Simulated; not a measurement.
Single-point calculation of H₂O

The run: single-point calculation of H₂O (molecule in a box, 6 atoms in the cell). Method and program: DFT PBE+D3(BJ), scalar-relativistic, plane waves, PAW, no spin polarisation.

The structure derives from an entry of the Crystallography Open Database. It belongs to a series of runs on one base structure; here: the molecular layer at its places in the relaxed adsorbed structure. Figures and captions count atoms from 1; the log counts them from 0 in places.

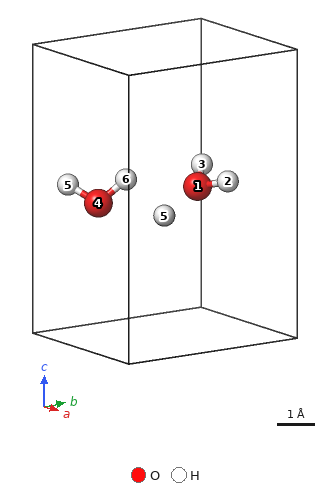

Figure 1. The input geometry (ball-and-stick view of the cell of the calculation, with the vacuum cut short, seen slightly off an axis; bonded neighbours outside the cell are drawn too; atoms are numbered from 1 in the order of the input).

**Input**
```yaml
crystal:
  lattice:
    - [7.2816361937, 0.0, 0.0]
    - [-3.6408180969, 6.3060819249, 0.0]
    - [0.0, 0.0, 26.9978888197]
  atoms:
    - { symbol: O, position: [0.4240278651, -0.2633227242, 0.6467918393] }
    - { symbol: H, position: [0.5816418697, -0.1738292895, 0.6545971754] }
    - { symbol: H, position: [0.3538313222, -0.1974188903, 0.665282301] }
    - { symbol: O, position: [1.131300918, 0.3155224522, 0.6317009014] }
    - { symbol: H, position: [0.9952206424, 0.2126764731, 0.6490056976] }
    - { symbol: H, position: [1.2185819365, 0.4291958925, 0.6556010892] }
basis:
  ecutwfc: 420
kpoints:
  mp_grid: { grid: [3, 3, 1] }
hamiltonian:
  xc: pbe
  dispersion: d3bj
scf:
  occupations: { method: gaussian, width: 0.05 }
output:
  forces: true
  eigenvalues: true
  write_density: true
  volumetric_format: npy
efield:
  axis: 3
  dipole_correction: true
  ramp_width: 0.04
```

Run as:
```bash
dft run input.yaml --threads 4 --pin off --max-ram 10240MiB --backend cpu --events-out ev --progress --plain --runs-dir out
```

**What the program printed**
```
Engine: dft, x86_64-unknown-linux-gnu
Pseudopotentials: kind: paw
Pseudopotential: O, paw, valence charge 6, recommended cutoff 420 eV (normal), O.paw
Pseudopotential: H, paw, valence charge 1, recommended cutoff 420 eV (normal), H.paw
Functional definition: PBE
  parameter kappa = 0.804
  parameter beta = 0.06672455060314922
  exchange = pbe_x(kappa = kappa, mu = beta*pi^2/3)
  correlation = pbe_c(beta = beta)
Crystal: 6 atoms, lattice volume = 1239.705 Å³
Basis set: ecut = 420 eV, 24223 PW (Γ), exchange–correlation on 100×100×384 points (8 copies of the dense FFT grid, shifted against one another)
Bands: 14, of which v1, the nominal top of the filled ones, is band 8 counted from 1 (7 counted from 0)
Symmetry: 1 space group operations
Space group: P1 (ITA 1), of the structure as read, at distance tolerance 1.1e-4 Å
k-points: 5 of 9 (time reversal used)
Non-local potential: O, projectors of the file, l = 0: 2, l = 1: 2, l = 2: 1
Non-local potential: H, projectors of the file, l = 0: 2, l = 1: 1
PAW form: soft (Blöchl's): semilocal exchange-correlation on the pseudo side does not see the compensation charge
PAW one-centre angular grid: O, 110 points (default); XC on 64 Gauss nodes
PAW one-centre angular grid: H, 110 points (default); XC on 64 Gauss nodes
Initial density: superposition of atomic densities (neutral atoms: chi_scale 0, normalization atom), corrected by the library's trained network
Initial wavefunctions: pseudopotential atomic-orbital guess
Functional: x = pbe(κ = 0.804, μ = 0.2195149727645171), c = pbe(β = 0.06672455060314922)
SCF iter   1: F=—  HF=-1198.383281 eV  |F-HF|=—  |Δ(HF+E_count)|=         —  Δρ=9.48e-4  dr2=2.07e-2  ethr=1.77e-3  p=0.444 e·Å  D=6.48e-2 V/Å  ΔV_dip=-1.75 eV  dr2_dipole=1.89e-4  V_vac-E_F(+/−)=3.93/5.68 eV  ⟨swp⟩=10.6  Hψ=647  notcnv=0
efield: sawtooth ramp at fractional position 0.1285 (placed from the atoms, in the widest stretch of the axis that holds none; the zero of the levels goes with the place), width 0.0400; the density the first Hamiltonian is built on has a dipole p = 0.444 e·Å; the dipole correction subtracts the counter field D = 6.48e-2 V/Å, which shifts the + side's vacuum level by -1.75 eV against the − side's; the planar-averaged density in the ramp window peaks in size at 2.8e-7 e/Å³
preconditioner: auto → Resta (q_TF=auto, 1.321 Å⁻¹)  ε∞=1.1  [insulator: Δε(μ)=4.668 eV  Ē_g=9.655 eV  σ=0.050 eV  W_gap=1.00  n_scr=52 (ndim 8)  ℏωp=3.7 eV  f_vac=0.891  D(μ)=0.00/eV (n_scr^D=0)  ε∞_Penn≈1.1  vacuum switching on, ρ_ref=6.8e-3 e/Å³]
SCF iter   2: F=—  HF=-1198.377576 eV  |F-HF|=—  |Δ(HF+E_count)|=   5.70e-3  Δρ=7.28e-4  dr2=5.58e-3  ethr=1.30e-4  p=0.469 e·Å  D=6.84e-2 V/Å  ΔV_dip=-1.85 eV  dr2_dipole=3.54e-5  V_vac-E_F(+/−)=3.71/5.56 eV  ⟨swp⟩=3.0  Hψ=168  notcnv=0  defer=10
SCF iter   3: F=—  HF=-1198.376988 eV  |F-HF|=—  |Δ(HF+E_count)|=   5.89e-4  Δρ=2.91e-4  dr2=1.27e-3  ethr=3.49e-5  p=0.480 e·Å  D=7.00e-2 V/Å  ΔV_dip=-1.89 eV  dr2_dipole=1.44e-5  V_vac-E_F(+/−)=3.69/5.58 eV  ⟨swp⟩=2.0  Hψ=115  notcnv=0  defer=10
SCF iter   4: F=—  HF=-1198.376955 eV  |F-HF|=—  |Δ(HF+E_count)|=   3.28e-5  Δρ=5.64e-5  dr2=3.11e-5  ethr=7.95e-6  p=0.490 e·Å  D=7.15e-2 V/Å  ΔV_dip=-1.93 eV  dr2_dipole=5.34e-7  V_vac-E_F(+/−)=3.62/5.55 eV  ⟨swp⟩=2.0  Hψ=110  notcnv=0  defer=10
SCF iter   5: F=—  HF=-1198.377020 eV  |F-HF|=—  |Δ(HF+E_count)|=   6.49e-5  Δρ=2.58e-5  dr2=6.05e-6  ethr=1.95e-7  p=0.492 e·Å  D=7.18e-2 V/Å  ΔV_dip=-1.94 eV  dr2_dipole=1.27e-10  V_vac-E_F(+/−)=3.61/5.55 eV  ⟨swp⟩=2.0  Hψ=112  notcnv=0  defer=10
SCF iter   6: F=—  HF=-1198.377022 eV  |F-HF|=—  |Δ(HF+E_count)|=   2.26e-6  Δρ=9.19e-6  dr2=6.69e-7  ethr=3.78e-8  p=0.492 e·Å  D=7.19e-2 V/Å  ΔV_dip=-1.94 eV  dr2_dipole=3.19e-9  V_vac-E_F(+/−)=3.61/5.55 eV  ⟨swp⟩=2.0  Hψ=100  notcnv=0  defer=10
SCF iter   7: F=-1198.377022 eV  HF=-1198.377022 eV  |F-HF|=4.79e-8  |Δ(HF+E_count)|=   2.33e-7  Δρ=1.87e-6  dr2=3.13e-8  ethr=6.25e-10  p=0.492 e·Å  D=7.19e-2 V/Å  ΔV_dip=-1.94 eV  dr2_dipole=3.84e-13  V_vac-E_F(+/−)=3.61/5.55 eV  ⟨swp⟩=15.8  Hψ=509  notcnv=0
SCF 1 converged in 7 iterations: F = -1198.377022 eV  dr2 = 3.13e-8
  greatest PAW one-centre occupation: 0.868 electrons in one spin orbital (limit 2), on the O atom at site 3 (counted from 0), in its partial waves of l = 0
SCF converged after 7 iterations
Free energy (F): -1198.377022 eV
Harris-Foulkes:  -1198.377022 eV  (|F-HF|=4.79e-8)
Internal energy: -1198.377022 eV  (E = F + TS)
E sigma→0 (E₀):  -1198.377022 eV
Fermi energy:    -4.351375 eV
Dipole field:    D = 0.071882 V/Å  (p = 0.492467 e·Å, saw-weighted, corrected)
Work function:   Φ+ = 3.6104 eV   Φ− = 5.5511 eV
Levels:          The Fermi level and band energies are counted from a zero that moves with the ramp; work functions are not
--- Per-component energies (eV) ---
  E_band       = -215.428261
  E_kinetic    = 400.857451
  E_local      = -3622.854330  (includes V_loc(G=0)·N_el)
  E_nonlocal   = 102.483267
  E_hartree    = 1604.428406
  E_xc         = -180.542028
  E_vxc        = -230.577234  (∫ρ·V_xc dr)
  E_paw        = -318.534965  (= ΣΔE_a)
  E_vpaw       = -74.390203  (= ΣTr[D̂ρ^β])
  E_aug_tail   = 0.000082  (compensation charges beyond the density's cutoff)
  E_efield     = 0.017700  (sawtooth field / dipole correction)
  E_vefield    = 0.191473  (∫n·V_field dr)
  E_ewald      = 815.812128
  E_disp       = -0.044732  (pairwise vdW)
  E_smearing   = -0.000000  (= −TS)
  E_closure    = -0.000000  (closes the sum)
  Σ components = -1198.377022   (vs F -1198.377022, Δ=0.00e0)
--- Forces (eV/Å), atoms counted from 1 ---
  atom   1  O      0.87028000     1.33158911     1.02159355
  atom   2  H     -1.75794887    -1.04502354    -0.35507120
  atom   3  H      0.87923543    -0.16729896    -0.55209619
  atom   4  O     -0.88145304    -1.00225962     1.08170747
  atom   5  H      1.10085847     1.29263751    -0.65358704
  atom   6  H     -0.21105817    -0.40972395    -0.54250549
  max |Σ_I F_I| component: 8.62e-5 eV/Å
--- Band table (eV; the first three rows and the last of 5) ---
  k-point 0: bands = ["-25.3644", "-24.2852", "-13.2943", "-12.4266", "-9.5890", "-8.5754", "-7.6015", "-6.5626", "-2.1402", "-0.6239", "-0.1663", "0.4912", "0.7500", "1.0832"]
  k-point 1: bands = ["-25.3638", "-24.2860", "-13.2847", "-12.4259", "-9.6196", "-8.5683", "-7.6062", "-6.5654", "-1.7459", "-0.3575", "-0.1382", "0.2811", "0.6861", "1.0222"]
  k-point 2: bands = ["-25.3639", "-24.2860", "-13.2849", "-12.4262", "-9.6194", "-8.5691", "-7.6043", "-6.5645", "-1.7005", "-0.4933", "-0.1692", "0.3018", "0.9557", "1.0053"]
  k-point 4: bands = ["-25.3644", "-24.2852", "-13.2950", "-12.4265", "-9.5887", "-8.5746", "-7.6033", "-6.5666", "-1.8304", "-0.3390", "-0.1134", "0.2847", "0.8539", "0.9110"]
```

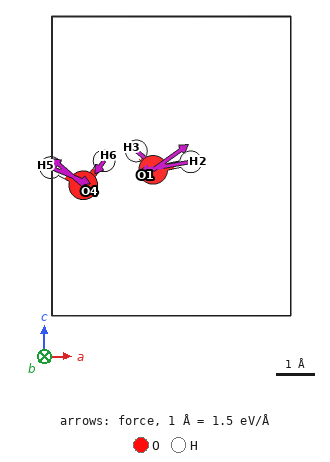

Figure 2. Forces on the atoms as pink arrows (ball-and-stick view of the cell of the calculation, with the vacuum cut short, along the b axis; atoms are numbered from 1 in the order of the input). The largest act on H2 (2.08 eV/Å); O1 (1.89 eV/Å); H5 (1.82 eV/Å); O4 (1.72 eV/Å), among others. The geometry is not a stationary point of this energy.

**Key numbers**

```csv
quantity,value
outcome,converged
electrons treated,16
free energy,−1198.3770 eV
Fermi energy,−4.351 eV
gap on the k-point mesh,4.42 eV
largest force (length of the vector),2.076 eV/Å
hardware,"4 threads of Intel Xeon @ 2.90GHz (Ice Lake), 32 GiB of memory available, shared host"
wall time,3.7 s (CPU time 13 s)
peak memory,1.2 GiB
```
